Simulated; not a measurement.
# BiBrO (P4/nmm): the host for defect calculations, part 2 of 3

Aim: the runs on the perfect crystal BiBrO (P4/nmm) that a defect calculation needs first.

Plane-wave PAW DFT, PBEsol; single point of the host's primitive cell on a dense mesh (the session's first sound run).

So far: Set-up; Primitive cell on a dense mesh; Self-consistent run.

### Step 4. Defect free supercell relaxed from its symmetric sites

This cell, the one that will hold the defects, is built from the relaxed host. Its coarser k-points can move the atoms a little, so it is relaxed from the symmetric sites, as the reference for the test of stability.

This step: plane-wave PAW DFT, PBEsol; relaxation of the defect-free supercell from its symmetric sites.

pristine.symmetric/input.yaml

```yaml
crystal:
  lattice:
    - [11.7152256344, 0.0, 0.0]
    - [0.0, 11.7152256344, 0.0]
    - [0.0, 0.0, 16.6779954654]
  atoms:
    - { symbol: Bi, position: [0.0, 0.1666666667, 0.4248012895] }
    - { symbol: Bi, position: [0.1666666667, 0.0, 0.0751987105] }
    - { symbol: Br, position: [0.1666666667, 0.0, 0.332060629] }
    - { symbol: Br, position: [0.0, 0.1666666667, 0.167939371] }
    - { symbol: O, position: [0.0, 0.0, 0.0] }
    - { symbol: O, position: [0.1666666667, 0.1666666667, 0.0] }
    - { symbol: Bi, position: [0.0, 0.1666666667, 0.9248012895] }
    - { symbol: Bi, position: [0.1666666667, 0.0, 0.5751987105] }
    - { symbol: Br, position: [0.1666666667, 0.0, 0.832060629] }
    - { symbol: Br, position: [0.0, 0.1666666667, 0.667939371] }
    - { symbol: O, position: [0.0, 0.0, 0.5] }
    - { symbol: O, position: [0.1666666667, 0.1666666667, 0.5] }
    - { symbol: Bi, position: [0.0, 0.5, 0.4248012895] }
    - { symbol: Bi, position: [0.1666666667, 0.3333333333, 0.0751987105] }
    - { symbol: Br, position: [0.1666666667, 0.3333333333, 0.332060629] }
    - { symbol: Br, position: [0.0, 0.5, 0.167939371] }
    - { symbol: O, position: [0.0, 0.3333333333, 0.0] }
    - { symbol: O, position: [0.1666666667, 0.5, 0.0] }
    - { symbol: Bi, position: [0.0, 0.5, 0.9248012895] }
    - { symbol: Bi, position: [0.1666666667, 0.3333333333, 0.5751987105] }
    - { symbol: Br, position: [0.1666666667, 0.3333333333, 0.832060629] }
    - { symbol: Br, position: [0.0, 0.5, 0.667939371] }
    - { symbol: O, position: [0.0, 0.3333333333, 0.5] }
    - { symbol: O, position: [0.1666666667, 0.5, 0.5] }
    - { symbol: Bi, position: [0.0, 0.8333333333, 0.4248012895] }
    - { symbol: Bi, position: [0.1666666667, 0.6666666667, 0.0751987105] }
    - { symbol: Br, position: [0.1666666667, 0.6666666667, 0.332060629] }
    - { symbol: Br, position: [0.0, 0.8333333333, 0.167939371] }
    - { symbol: O, position: [0.0, 0.6666666667, 0.0] }
    - { symbol: O, position: [0.1666666667, 0.8333333333, 0.0] }
[... 72 atom lines left out ...]
    - { symbol: Bi, position: [0.6666666667, 0.8333333333, 0.9248012895] }
    - { symbol: Bi, position: [0.8333333333, 0.6666666667, 0.5751987105] }
    - { symbol: Br, position: [0.8333333333, 0.6666666667, 0.832060629] }
    - { symbol: Br, position: [0.6666666667, 0.8333333333, 0.667939371] }
    - { symbol: O, position: [0.6666666667, 0.6666666667, 0.5] }
    - { symbol: O, position: [0.8333333333, 0.8333333333, 0.5] }
basis:
  ecutwfc: 420
  xc_grid: 2
hamiltonian:
  xc: pbesol
kpoints:
  mp_grid: { grid: [1, 1, 1] }
scf:
  occupations: { method: fermi_dirac, width: 0.01 }
  max_iter: 80
output:
  forces: true
relax:
  f_tol: 0.01
  max_steps: 60
  escape_saddle: false
checkpoint:
  write: "../pristine.symmetric.run"
  compress: false
  write_wavefunctions: false
  write_every: 100000
```

Command:

```sh
$ dft run input.yaml --threads 4 --pin off --max-ram 15073MiB --backend cpu --events-out ev --progress --plain --runs-dir out
```

Numbers of over 12 decimals in the logs are rounded to 6 here.

The program printed:

```text
[... repeated set-up lines and file paths are left out, and long positions are rounded to six places ...]
[...]
Crystal: 108 atoms, lattice volume = 2288.997 Å³
Basis set: ecut = 420 eV, 44687 PW (Γ), exchange–correlation on 160×160×240 points (8 copies of the dense FFT grid, shifted against one another)
Bands: 612, of which v1, the nominal top of the filled ones, is band 504 counted from 1 (503 counted from 0)
Symmetry: 288 space group operations
[...]
k-points: 1
[...]
SCF iter   1: F=—  HF=-559450.013440 eV  |F-HF|=—  |Δ(HF+E_count)|=         —  Δρ=9.84e-3  dr2=1.96e0  ethr=1.77e-3  ⟨swp⟩=7.0  Hψ=2816  notcnv=0
[...]
SCF iter   7: F=-559449.564091 eV  HF=-559449.564091 eV  |F-HF|=4.66e-10  |Δ(HF+E_count)|=   3.63e-6  Δρ=3.74e-6  dr2=4.24e-7  ethr=2.48e-10  ⟨swp⟩=5.0  Hψ=1924  notcnv=0
SCF 1 converged in 7 iterations: F = -559449.564091 eV  dr2 = 4.24e-7
[...]
relax step   1: F+E_penalty+E_count = -559449.56409064 eV  Δ(F+E_penalty+E_count) = +0.000e0 eV  max|allowed force component| = 4.128e-2 eV/Å  Δτ_max = 0.0000 Å  (7 SCF iters, dr2 threshold 2.50e-6 eV, accepted)
[... the SCF cycles and remarks between the steps are left out from here to the last step ...]
relax step   2: F+E_penalty+E_count = -559449.56841487 eV  Δ(F+E_penalty+E_count) = -4.324e-3 eV  max|allowed force component| = 4.758e-2 eV/Å  Δτ_max = 0.0124 Å  (7 SCF iters, dr2 threshold 1.07e-7 eV, accepted)
relax step   3: F+E_penalty+E_count = -559449.57111264 eV  Δ(F+E_penalty+E_count) = -2.698e-3 eV  max|allowed force component| = 8.545e-4 eV/Å  Δτ_max = 0.0030 Å  (6 SCF iters, dr2 threshold 1.41e-7 eV, accepted)
iter 1 solved again at ethr=1.68e-12 eV; its pass at ethr=3.10e-3 eV (dr2=1.69e-8 eV) is discarded
[...]
SCF iter   3: F=-559449.571113 eV  HF=-559449.571113 eV  |F-HF|=9.31e-10  |Δ(HF+E_count)|=   3.49e-9  Δρ=3.03e-7  dr2=2.08e-9  ethr=1.00e-12  ⟨swp⟩=1.0  Hψ=1344  notcnv=0
SCF 4 converged in 3 iterations: F = -559449.571113 eV  dr2 = 2.08e-9
relax step   4: F+E_penalty+E_count = -559449.57111265 eV  Δ(F+E_penalty+E_count) = -8.033e-9 eV  max|allowed force component| = 8.690e-4 eV/Å  Δτ_max = 0.0000 Å  (3 SCF iters, accepted)
SCF converged after 3 iterations
Free energy (F): -559449.571113 eV
[...]
Internal energy: -559449.571113 eV  (E = F + TS)
E sigma→0 (E₀):  -559449.571113 eV
Fermi energy:    8.131888 eV
[...]
--- Forces (eV/Å), atoms counted from 1 ---
  atom   1  Bi     0.00000000    -0.00000000     0.00086898
  atom   2  Bi    -0.00000000    -0.00000000    -0.00086898
  atom   3  Br    -0.00000000    -0.00000000     0.00030972
  atom   4  Br    -0.00000000    -0.00000000    -0.00030972
  atom   5  O     -0.00000000    -0.00000000    -0.00000000
  atom   6  O     -0.00000000     0.00000000     0.00000000
  atom   7  Bi     0.00000000     0.00000000     0.00086898
  atom   8  Bi    -0.00000000     0.00000000    -0.00086898
  atom   9  Br    -0.00000000    -0.00000000     0.00030972
  atom  10  Br    -0.00000000     0.00000000    -0.00030972
  atom  11  O     -0.00000000     0.00000000    -0.00000000
  atom  12  O     -0.00000000    -0.00000000    -0.00000000
  atom  13  Bi    -0.00000000     0.00000000     0.00086898
  atom  14  Bi    -0.00000000    -0.00000000    -0.00086898
  atom  15  Br    -0.00000000    -0.00000000     0.00030972
  atom  16  Br    -0.00000000    -0.00000000    -0.00030972
  atom  17  O     -0.00000000    -0.00000000     0.00000000
  atom  18  O     -0.00000000    -0.00000000    -0.00000000
  atom  19  Bi     0.00000000     0.00000000     0.00086898
  atom  20  Bi     0.00000000    -0.00000000    -0.00086898
  atom  21  Br    -0.00000000    -0.00000000     0.00030972
  atom  22  Br    -0.00000000     0.00000000    -0.00030972
  atom  23  O     -0.00000000    -0.00000000     0.00000000
  atom  24  O      0.00000000     0.00000000    -0.00000000
  atom  25  Bi    -0.00000000     0.00000000     0.00086898
  atom  26  Bi    -0.00000000    -0.00000000    -0.00086898
  atom  27  Br    -0.00000000    -0.00000000     0.00030972
  atom  28  Br    -0.00000000     0.00000000    -0.00030972
  atom  29  O      0.00000000    -0.00000000     0.00000000
  atom  30  O     -0.00000000     0.00000000     0.00000000
  atom  31  Bi     0.00000000     0.00000000     0.00086898
  atom  32  Bi     0.00000000    -0.00000000    -0.00086898
  atom  33  Br    -0.00000000     0.00000000     0.00030972
  atom  34  Br    -0.00000000    -0.00000000    -0.00030972
  atom  35  O      0.00000000    -0.00000000     0.00000000
  atom  36  O     -0.00000000    -0.00000000    -0.00000000
  atom  37  Bi     0.00000000    -0.00000000     0.00086898
  atom  38  Bi    -0.00000000     0.00000000    -0.00086898
  atom  39  Br    -0.00000000    -0.00000000     0.00030972
  atom  40  Br    -0.00000000     0.00000000    -0.00030972
[...]
atom  97  Bi    -0.00000000     0.00000000     0.00086898
  atom  98  Bi    -0.00000000     0.00000000    -0.00086898
  atom  99  Br     0.00000000    -0.00000000     0.00030972
  atom 100  Br    -0.00000000     0.00000000    -0.00030972
  atom 101  O      0.00000000    -0.00000000    -0.00000000
  atom 102  O     -0.00000000    -0.00000000    -0.00000000
  atom 103  Bi    -0.00000000     0.00000000     0.00086898
  atom 104  Bi    -0.00000000     0.00000000    -0.00086898
  atom 105  Br     0.00000000     0.00000000     0.00030972
  atom 106  Br    -0.00000000     0.00000000    -0.00030972
  atom 107  O     -0.00000000     0.00000000    -0.00000000
  atom 108  O      0.00000000     0.00000000     0.00000000
  max |Σ_I F_I| component: 1.63e-19 eV/Å
--- Relaxed structure (4 steps of the walk, 4 accepted, 0 SCFs on fresh bases) ---
  F+E_penalty+E_count = -559449.57111265 eV   max|allowed force component| = 8.690e-4 eV/Å
  atoms:
    - { symbol: Bi, position: [0, 0.166667, 0.424738] }
    - { symbol: Bi, position: [0.166667, 0, 0.075262] }
    - { symbol: Br, position: [0.166667, 0, 0.332626] }
    - { symbol: Br, position: [0, 0.166667, 0.167374] }
    - { symbol: O, position: [0, 0, 0] }
    - { symbol: O, position: [0.166667, 0.166667, 0] }
    - { symbol: Bi, position: [0, 0.166667, 0.924738] }
    - { symbol: Bi, position: [0.166667, 0, 0.575262] }
    - { symbol: Br, position: [0.166667, 0, 0.832626] }
    - { symbol: Br, position: [0, 0.166667, 0.667374] }
    - { symbol: O, position: [0, 0, 0.5] }
    - { symbol: O, position: [0.166667, 0.166667, 0.5] }
    - { symbol: Bi, position: [0, 0.5, 0.424738] }
    - { symbol: Bi, position: [0.166667, 0.333333, 0.075262] }
    - { symbol: Br, position: [0.166667, 0.333333, 0.332626] }
    - { symbol: Br, position: [0, 0.5, 0.167374] }
    - { symbol: O, position: [0, 0.333333, 0] }
    - { symbol: O, position: [0.166667, 0.5, 0] }
    - { symbol: Bi, position: [0, 0.5, 0.924738] }
    - { symbol: Bi, position: [0.166667, 0.333333, 0.575262] }
    - { symbol: Br, position: [0.166667, 0.333333, 0.832626] }
    - { symbol: Br, position: [0, 0.5, 0.667374] }
    - { symbol: O, position: [0, 0.333333, 0.5] }
    - { symbol: O, position: [0.166667, 0.5, 0.5] }
    - { symbol: Bi, position: [0, 0.833333, 0.424738] }
    - { symbol: Bi, position: [0.166667, 0.666667, 0.075262] }
    - { symbol: Br, position: [0.166667, 0.666667, 0.332626] }
    - { symbol: Br, position: [0, 0.833333, 0.167374] }
    - { symbol: O, position: [0, 0.666667, 0] }
    - { symbol: O, position: [0.166667, 0.833333, 0] }
    - { symbol: Bi, position: [0, 0.833333, 0.924738] }
    - { symbol: Bi, position: [0.166667, 0.666667, 0.575262] }
    - { symbol: Br, position: [0.166667, 0.666667, 0.832626] }
    - { symbol: Br, position: [0, 0.833333, 0.667374] }
    - { symbol: O, position: [0, 0.666667, 0.5] }
    - { symbol: O, position: [0.166667, 0.833333, 0.5] }
    - { symbol: Bi, position: [0.333333, 0.166667, 0.424738] }
    - { symbol: Bi, position: [0.5, 0, 0.075262] }
    - { symbol: Br, position: [0.5, 0, 0.332626] }
    - { symbol: Br, position: [0.333333, 0.166667, 0.167374] }
    - { symbol: O, position: [0.333333, 0, 0] }
    - { symbol: O, position: [0.5, 0.166667, 0] }
    - { symbol: Bi, position: [0.333333, 0.166667, 0.924738] }
    - { symbol: Bi, position: [0.5, 0, 0.575262] }
    - { symbol: Br, position: [0.5, 0, 0.832626] }
    - { symbol: Br, position: [0.333333, 0.166667, 0.667374] }
    - { symbol: O, position: [0.333333, 0, 0.5] }
    - { symbol: O, position: [0.5, 0.166667, 0.5] }
    - { symbol: Bi, position: [0.333333, 0.5, 0.424738] }
    - { symbol: Bi, position: [0.5, 0.333333, 0.075262] }
    - { symbol: Br, position: [0.5, 0.333333, 0.332626] }
    - { symbol: Br, position: [0.333333, 0.5, 0.167374] }
    - { symbol: O, position: [0.333333, 0.333333, 0] }
    - { symbol: O, position: [0.5, 0.5, 0] }
    - { symbol: Bi, position: [0.333333, 0.5, 0.924738] }
    - { symbol: Bi, position: [0.5, 0.333333, 0.575262] }
    - { symbol: Br, position: [0.5, 0.333333, 0.832626] }
    - { symbol: Br, position: [0.333333, 0.5, 0.667374] }
    - { symbol: O, position: [0.333333, 0.333333, 0.5] }
    - { symbol: O, position: [0.5, 0.5, 0.5] }
    - { symbol: Bi, position: [0.333333, 0.833333, 0.424738] }
    - { symbol: Bi, position: [0.5, 0.666667, 0.075262] }
    - { symbol: Br, position: [0.5, 0.666667, 0.332626] }
    - { symbol: Br, position: [0.333333, 0.833333, 0.167374] }
    - { symbol: O, position: [0.333333, 0.666667, 0] }
    - { symbol: O, position: [0.5, 0.833333, 0] }
    - { symbol: Bi, position: [0.333333, 0.833333, 0.924738] }
    - { symbol: Bi, position: [0.5, 0.666667, 0.575262] }
    - { symbol: Br, position: [0.5, 0.666667, 0.832626] }
    - { symbol: Br, position: [0.333333, 0.833333, 0.667374] }
    - { symbol: O, position: [0.333333, 0.666667, 0.5] }
    - { symbol: O, position: [0.5, 0.833333, 0.5] }
    - { symbol: Bi, position: [0.666667, 0.166667, 0.424738] }
    - { symbol: Bi, position: [0.833333, 0, 0.075262] }
    - { symbol: Br, position: [0.833333, 0, 0.332626] }
    - { symbol: Br, position: [0.666667, 0.166667, 0.167374] }
    - { symbol: O, position: [0.666667, 0, 0] }
    - { symbol: O, position: [0.833333, 0.166667, 0] }
    - { symbol: Bi, position: [0.666667, 0.166667, 0.924738] }
    - { symbol: Bi, position: [0.833333, 0, 0.575262] }
    - { symbol: Br, position: [0.833333, 0, 0.832626] }
    - { symbol: Br, position: [0.666667, 0.166667, 0.667374] }
    - { symbol: O, position: [0.666667, 0, 0.5] }
    - { symbol: O, position: [0.833333, 0.166667, 0.5] }
    - { symbol: Bi, position: [0.666667, 0.5, 0.424738] }
    - { symbol: Bi, position: [0.833333, 0.333333, 0.075262] }
    - { symbol: Br, position: [0.833333, 0.333333, 0.332626] }
    - { symbol: Br, position: [0.666667, 0.5, 0.167374] }
    - { symbol: O, position: [0.666667, 0.333333, 0] }
    - { symbol: O, position: [0.833333, 0.5, 0] }
    - { symbol: Bi, position: [0.666667, 0.5, 0.924738] }
    - { symbol: Bi, position: [0.833333, 0.333333, 0.575262] }
    - { symbol: Br, position: [0.833333, 0.333333, 0.832626] }
    - { symbol: Br, position: [0.666667, 0.5, 0.667374] }
    - { symbol: O, position: [0.666667, 0.333333, 0.5] }
    - { symbol: O, position: [0.833333, 0.5, 0.5] }
    - { symbol: Bi, position: [0.666667, 0.833333, 0.424738] }
    - { symbol: Bi, position: [0.833333, 0.666667, 0.075262] }
    - { symbol: Br, position: [0.833333, 0.666667, 0.332626] }
    - { symbol: Br, position: [0.666667, 0.833333, 0.167374] }
    - { symbol: O, position: [0.666667, 0.666667, 0] }
    - { symbol: O, position: [0.833333, 0.833333, 0] }
    - { symbol: Bi, position: [0.666667, 0.833333, 0.924738] }
    - { symbol: Bi, position: [0.833333, 0.666667, 0.575262] }
    - { symbol: Br, position: [0.833333, 0.666667, 0.832626] }
    - { symbol: Br, position: [0.666667, 0.833333, 0.667374] }
    - { symbol: O, position: [0.666667, 0.666667, 0.5] }
    - { symbol: O, position: [0.833333, 0.833333, 0.5] }
```

The job ended after 1.9 min (4 threads of Arm Neoverse V1, shared host; peak memory 3.4 GiB; 7.4 min of CPU time).

Step by step:

```tsv
step	energy less that of the first step (eV)	largest force component (eV/Å)
1	0.0000	0.0413
2	-0.0043	0.0476
3	-0.0070	0.0009
4	-0.0070	0.0009
```

Forces are held to the 288 operations that the run works with; a distortion that breaks them can't arise in this run.

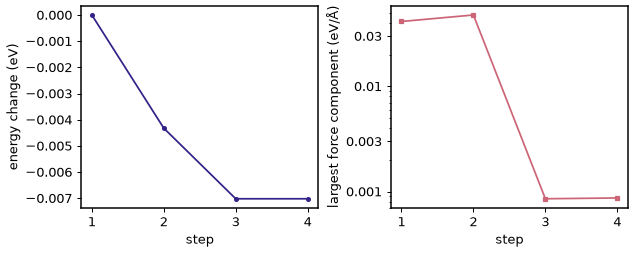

Energy and largest force along the relaxation.

[end of part 2 of 3]

[Logs are printed without paths, hosts, clocks, repeated set-up lines and the standing remarks that a program may print on its own settings, such as how far it seeks lower states.]

[Hosts, paths, dates, database ids (printed as entryN), source tags and the programs' standing remarks are cut or masked in the printed files.]

[Runs of the host that timed out are not shown.]

[For some hosts the program warned that the k-mesh of the response run may be too coarse for force constants and the static dielectric constant; such warnings are not always shown.]

[The program warned that the k-mesh of a response run behind this text may be too coarse: force constants, and the static dielectric constant and all else formed from them, are not shown converged.]
